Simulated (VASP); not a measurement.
# Band structure of PbF₂

Fluorocronite (PbF₂), cubic, space group Fm3̄m (No. 225), with a = 5.931 Å. The bands below were taken from an LDA calculation by VASP (a plane-wave cutoff of 460 eV and 8 × 8 × 8 k-points). Dots are the computed points. Zero is the top of the valence band.

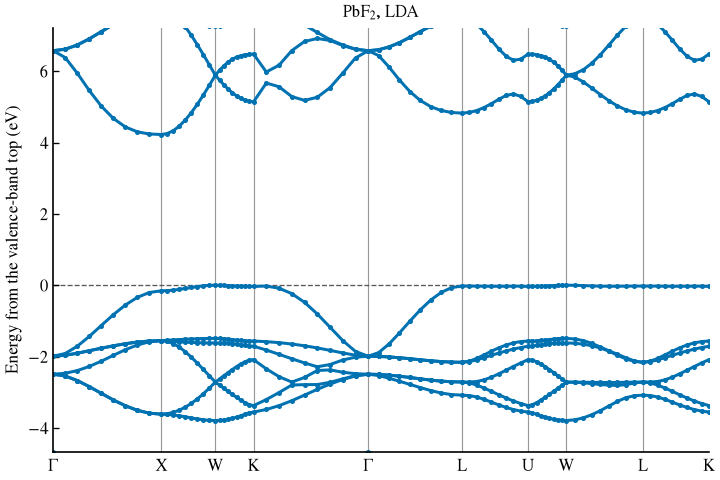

On the lines shown, the highest filled state is at W, the lowest empty one at X. The gap between them is 4.22 eV and indirect; the smallest vertical gap is 4.38 eV, at X. The uppermost set of filled bands, six in number, spans 3.8 eV on these lines. LDA as a rule gives too small a gap, so the measured one is probably larger. Spin–orbit coupling is left out; with Pb in the crystal it would split and shift some of these bands, gaps included.

| point | highest filled (eV) | lowest empty (eV) | difference (eV) |
| --- | --- | --- | --- |
| Γ | −1.99 | 6.57 | 8.56 |
| X | −0.16 | 4.22 | 4.38 |
| W | 0.00 | 5.89 | 5.89 |
| K | −0.03 | 5.14 | 5.18 |
| L | −0.02 | 4.82 | 4.85 |
| U | −0.03 | 5.14 | 5.18 |

Measured cost: 23 s on 4 MPI ranks of AMD EPYC 7R43 (Zen 3), shared host (VASP, SCF and bands, LDA, PbF2, 3 atoms, k-mesh 8×8×8, cutoff 460 eV).
